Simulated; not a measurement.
# Magnetic couplings in MoOPO₄

MoOPO₄, tetragonal, space group P4/n (No. 85); a = 6.206 Å and c = 4.214 Å. The couplings belong to the antiferromagnetic state, computed with PBE+U (a plane-wave cutoff of 420 eV and 6 × 6 × 6 k-points), with U = 2 eV on Mo d; the moments are 0.39 μB on Mo, counted near the atoms alone. They come from small turns of the moments, whose directions were held while everything else could respond. J is defined by E = −Σ J(ij) e(i)·e(j), with unit vectors along the moments and each pair counted twice, so positive values favour parallel moments.

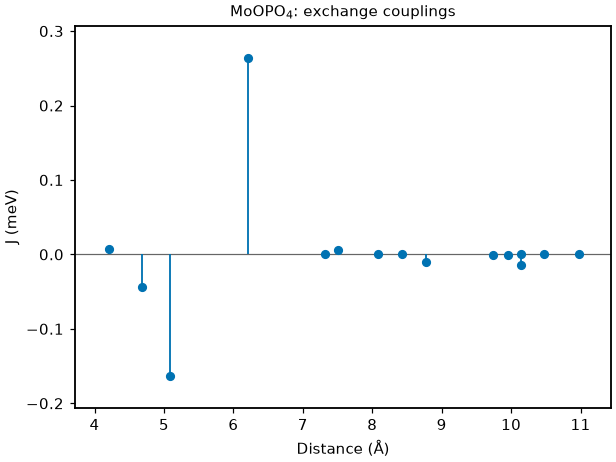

Pairs Mo–Mo at 6.21 Å (4 neighbours) have the strongest coupling: 0.26 meV, which favours parallel moments. That isn't the nearest pair: at 4.21 Å the coupling is 0.01 meV. No pair farther apart than 6.21 Å has more than a tenth of the largest coupling (pairs were taken out to 11.9 Å). As a check, another collinear order lies 1.68 meV a magnetic atom higher in a self-consistent run, and 1.78 meV by the couplings. The measured Néel temperature is about 16.1 K (arXiv:1705.06433); whether that order has the same pattern isn't checked here. The cell is a computed one from the Materials Project, not a measured one.

The larger couplings, nearest first:

```
 pair  distance (Å)  neighbours        J (meV)
Mo–Mo          4.68           4          −0.04
Mo–Mo          5.09           4          −0.16
Mo–Mo          6.21           4           0.26
Mo–Mo         10.14           8  −0.01 to 0.00
```

Run times and hardware (PBE+U, spin-polarised, MoPO5, 14 atoms, k-mesh 6×6×6, cutoff 420 eV), all on 4 threads of Arm Neoverse V1, shared host:

| run | wall time |
| --- | --- |
| SCF | 5.8 min |
| SCF, exchange couplings and bands, from a saved state | 18 min |

Each time is that of one step. Some steps read the files of earlier runs, which need not all be listed here.
